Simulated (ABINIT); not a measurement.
# Run report: In, positron calculation (part 1 of 2)

In (I4/mmm, 1 atom in the cell), computed with Kohn-Sham DFT of a periodic cell, PBEsol, JTH PAW PBE v2.0, no spin polarisation (ABINIT 10.8.3).

The structure derives from an entry of the Crystallography Open Database.

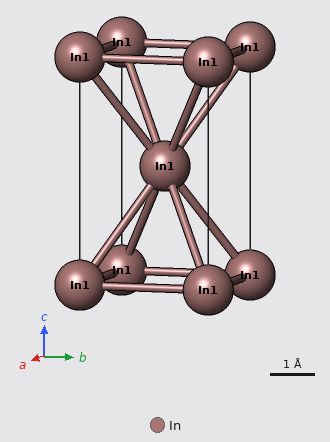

**Figure 1.** The input geometry (ball-and-stick view of the cell 2 times as large as that of the calculation, set on its symmetry axes, seen slightly off an axis; atoms are numbered from 1 in the order of the input). An atom can appear more than once, as a periodic image. Near neighbours in the periodic cell (some may lie outside the picture): In has 12 In at 3.11 to 3.44 Å.

The input
```
# Datasets
ndtset 2

# Pseudopotentials
pp_dirpath "./"
pseudos "In.GGA_PBE-JTH.xml"

# Structure
acell 3.4401218946 3.4401218946 3.4401218946 Angstrom
rprim
    -0.4520634319     0.4520634319     0.7689455813
     0.4520634319    -0.4520634319     0.7689455813
     0.4520634319     0.4520634319    -0.7689455813
ntypat 1
znucl 49
natom 1
typat 1
chkprim 0
chksymtnons 0
tolsym 1.0e-6
xred
            0.0            0.0            0.0

# Plane-wave basis
ecut 22.0
pawecutdg 44.0
ecutsm 0.5

# Exchange and correlation
ixc -116133

# SCF cycle
nstep 80

# Output
iomode 3
prteig 0
prtebands 0
prtwf 0

# Dataset 1: electrons
kptopt1 1
ngkpt1 8 8 8
nshiftk1 1
shiftk1 0.0 0.0 0.0
nband1 11
occopt1 6
tsmear1 0.00367493
tolvrs1 1.0e-10
prtden1 1

# Dataset 2: positron in the electrons' density
positron2 1
ixcpositron2 1
getden2 1
kptopt2 0
nkpt2 1
kpt2 0.0 0.0 0.0
nband2 1
occopt2 2
occ2 1.0
posocc2 1.0
toldfe2 1.0e-7
nline2 10
nnsclo2 2
optforces2 0
optstress2 0
prtden2 0
```

Command:
```bash
abinit run.abi > log 2>&1
```

What the program printed
```
.Version 10.8.3 of ABINIT
 DATASET    1 : space group I4/m m m (#139); Bravais tI (body-center tetrag.)
================================================================================
 Values of the parameters that define the memory need for DATASET  1.
     intxc =       0    ionmov =       0      iscf =      17    lmnmax =      18
     lnmax =       6     mgfft =      30  mpssoang =       3    mqgrid =    3001
     natom =       1  nloc_mem =       2    nspden =       1   nspinor =       1
    nsppol =       1      nsym =      16    n1xccc =       1    ntypat =       1
    occopt =       6   xclevel =       2
       mpw =         870          nfft =       27000          nkpt =          59
 PAW method is used; the additional fine FFT grid is defined by:
   mgfftf=        40    nfftf =     64000
================================================================================
================================================================================

 DATASET    2 : space group I4/m m m (#139); Bravais tI (body-center tetrag.)
================================================================================
 Values of the parameters that define the memory need for DATASET  2.
     intxc =       0    ionmov =       0      iscf =      17    lmnmax =      18
     lnmax =       6     mgfft =      30  mpssoang =       3    mqgrid =    3001
     natom =       1  nloc_mem =       2    nspden =       1   nspinor =       1
    nsppol =       1      nsym =      16    n1xccc =       1    ntypat =       1
    occopt =       2   xclevel =       2
       mpw =         428          nfft =       27000          nkpt =           1
 PAW method is used; the additional fine FFT grid is defined by:
   mgfftf=        40    nfftf =     64000
================================================================================
================================================================================

--------------------------------------------------------------------------------
------------- Echo of variables that govern the present computation ------------
--------------------------------------------------------------------------------
 -outvars: echo values of preprocessed input variables --------
            acell      6.5008882205E+00  6.5008882205E+00  6.5008882205E+00 Bohr
              amu      1.14820000E+02
          chkprim           0
      chksymtnons           0
             ecut      2.20000000E+01 Hartree
           ecutsm      5.00000000E-01 Hartree
           getden1          0
           getden2          1
                       outvar_i_n : Printing only first  50 k-points.
              ixc     -116133
           jdtset        1    2
                       outvar_i_n : Printing only first  50 k-points.
           kptopt1          1
           kptopt2          0
         kptrlatt        8    0    0      0    8    0      0    0    8
          kptrlen1     4.70210214E+01
          kptrlen2     3.00000000E+01
            natom           1
            nband1         11
            nband2          1
           ndtset           2
            ngfft          30      30      30
          ngfftdg          40      40      40
             nkpt1         59
             nkpt2          1
            nline1          4
            nline2         10
           nnsclo1          0
           nnsclo2          2
            nstep          80
             nsym          16
           ntypat           1
                       prtocc : prtvol=0, do not print more k-points.
           occopt1          6
           occopt2          2
        optforces1          2
        optforces2          0
        optstress1          1
        optstress2          0
        pawecutdg      4.40000000E+01 Hartree
         positron1          0
         positron2          1
           prtden1          1
           prtden2          0
        prtebands           0
           prteig           0
            prtwf           0
            rprim     -4.5206343190E-01  4.5206343190E-01  7.6894558130E-01
                       4.5206343190E-01 -4.5206343190E-01  7.6894558130E-01
                       4.5206343190E-01  4.5206343190E-01 -7.6894558130E-01
           shiftk1     0.00000000E+00  0.00000000E+00  0.00000000E+00
           shiftk2     5.00000000E-01  5.00000000E-01  5.00000000E-01
          spgroup         139
           toldfe1     0.00000000E+00 Hartree
           toldfe2     1.00000000E-07 Hartree
           tolsym      1.00000000E-06
           tolvrs1     1.00000000E-10
           tolvrs2     0.00000000E+00
           tsmear1     3.67493000E-03 Hartree
           tsmear2     1.00000000E-02 Hartree
            typat      1
           useylm           1
                       outvars : Printing only first  50 k-points.
            znucl       49.00000

================================================================================

 chkinp: Checking input parameters for consistency, jdtset=   1.

 chkinp: Checking input parameters for consistency, jdtset=   2.

================================================================================
== DATASET  1 ==================================================================

--- !DatasetInfo
iteration_state: {dtset: 1, }
dimensions: {natom: 1, nkpt: 59, mband: 11, nsppol: 1, nspinor: 1, nspden: 1, mpw: 870, }
cutoff_energies: {ecut:  22.0, pawecutdg:  44.0, }
electrons: {nelect:   1.30000000E+01, charge:   0.00000000E+00, occopt:   6.00000000E+00, tsmear:   3.67493000E-03, }
meta: {optdriver: 0, ionmov: 0, optcell: 0, iscf: 17, paral_kgb: 0, }
...

 Real(R)+Recip(G) space primitive vectors, cartesian coordinates (Bohr,Bohr^-1):
 R(1)= -2.9388138  2.9388138  4.9988293  G(1)=  0.0000000  0.1701367  0.1000234
 R(2)=  2.9388138 -2.9388138  4.9988293  G(2)=  0.1701367  0.0000000  0.1000234
 R(3)=  2.9388138  2.9388138 -4.9988293  G(3)=  0.1701367  0.1701367  0.0000000
 Unit cell volume ucvol=  1.7269209E+02 bohr^3
 Angles (23,13,12)=  1.26247702E+02  1.26247702E+02  7.94814057E+01 degrees

 Coarse grid specifications (used for wave-functions):

 getcut: wavevector=  0.0000  0.0000  0.0000  ngfft=  30  30  30
         ecut(hartree)=     22.000   => boxcut(ratio)=   2.18595

 Fine grid specifications (used for densities):

 getcut: wavevector=  0.0000  0.0000  0.0000  ngfft=  40  40  40
         ecut(hartree)=     44.000   => boxcut(ratio)=   2.06093

--- Pseudopotential description ------------------------------------------------
- pspini: atom type   1  psp file is ./In.GGA_PBE-JTH.xml
 Pseudopotential format is: paw10
 basis_size (lnmax)=  6 (lmn_size= 18), orbitals=   0   0   1   1   2   2
 Spheres core radius: rc_sph= 2.50644782
 Shapefunction is BESSEL type: shapef(r,l)=aa(1,l)*jl(q(1,l)*r)+aa(2,l)*jl(q(2,l)*r)
 Radius for shape functions =  1.40569481
 Compensation charge density is not taken into account in XC energy/potential

   3.33414307E+02                                ecore*ucvol(ha*bohr**3)
--------------------------------------------------------------------------------

================================================================================

--- !BeginCycle
iteration_state: {dtset: 1, }
solver: {iscf: 17, nstep: 80, nline: 4, wfoptalg: 10, }
tolerances: {tolvrs: 1.00E-10, }
...

     iter   Etot(hartree)      deltaE(h)  residm     nres2
 ETOT  1  -58.013687349703    -5.801E+01 1.449E-01 1.425E+00
 ETOT  2  -58.041026707496    -2.734E-02 2.837E-02 4.351E-01
 ETOT  3  -58.040983346795     4.336E-05 1.994E-02 1.010E-01
 ETOT  4  -58.040971840370     1.151E-05 7.687E-04 1.597E-03
 ETOT  5  -58.040971063781     7.766E-07 4.212E-04 2.417E-05
 ETOT  6  -58.040971076287    -1.251E-08 1.271E-04 2.123E-07
 ETOT  7  -58.040971076759    -4.724E-10 1.966E-04 2.694E-08
 ETOT  8  -58.040971076749     1.008E-11 3.661E-05 4.654E-10
 ETOT  9  -58.040971076752    -3.276E-12 6.719E-05 6.375E-11

 At SCF step    9       nres2   =  6.37E-11 < tolvrs=  1.00E-10 =>converged.

 Cartesian components of stress tensor (hartree/bohr^3)
  sigma(1 1)= -1.96321466E-06  sigma(3 2)=  0.00000000E+00
  sigma(2 2)= -1.96321466E-06  sigma(3 1)=  0.00000000E+00
  sigma(3 3)=  7.03395014E-06  sigma(2 1)=  0.00000000E+00

--- !ResultsGS
iteration_state: {dtset: 1, }
comment   : Summary of ground state results
lattice_vectors:
- [ -2.9388138,   2.9388138,   4.9988293, ]
- [  2.9388138,  -2.9388138,   4.9988293, ]
- [  2.9388138,   2.9388138,  -4.9988293, ]
lattice_lengths: [   6.50089,    6.50089,    6.50089, ]
lattice_angles: [126.248, 126.248,  79.481, ] # degrees, (23, 13, 12)
lattice_volume:   1.7269209E+02
convergence: {deltae: -3.276E-12, res2:  6.375E-11, residm:  6.719E-05, diffor: null, }
etotal    :  -5.80409711E+01
entropy   :   0.00000000E+00
fermie    :   2.17520704E-01
cartesian_stress_tensor: # hartree/bohr^3
- [ -1.96321466E-06,   0.00000000E+00,   0.00000000E+00, ]
- [  0.00000000E+00,  -1.96321466E-06,   0.00000000E+00, ]
- [  0.00000000E+00,   0.00000000E+00,   7.03395014E-06, ]
pressure_GPa:  -3.0475E-02
xred      :
- [  0.0000E+00,   0.0000E+00,   0.0000E+00, In]
cartesian_forces: # hartree/bohr
- [ -0.00000000E+00,  -0.00000000E+00,  -0.00000000E+00, ]
force_length_stats: {min:   0.00000000E+00, max:   0.00000000E+00, mean:   0.00000000E+00, }
...

 Integrated electronic density in atomic spheres:
 ------------------------------------------------
 Atom  Sphere_radius  Integrated_density
    1        2.50645         11.13536809

================================================================================

 ----iterations are completed or convergence reached----

 Mean square residual over all n,k,spin=   11.961E-08; max=  67.186E-06
 reduced coordinates (array xred) for    1 atoms
       0.000000000000      0.000000000000      0.000000000000
 rms dE/dt=  0.0000E+00; max dE/dt=  0.0000E+00; dE/dt below (all hartree)
    1       0.000000000000      0.000000000000      0.000000000000

 cartesian coordinates (angstrom) at end:
    1      0.00000000000000     0.00000000000000     0.00000000000000

 cartesian forces (hartree/bohr) at end:
    1     -0.00000000000000    -0.00000000000000    -0.00000000000000
 frms,max,avg= 0.0000000E+00 0.0000000E+00   0.000E+00  0.000E+00  0.000E+00 h/b
```
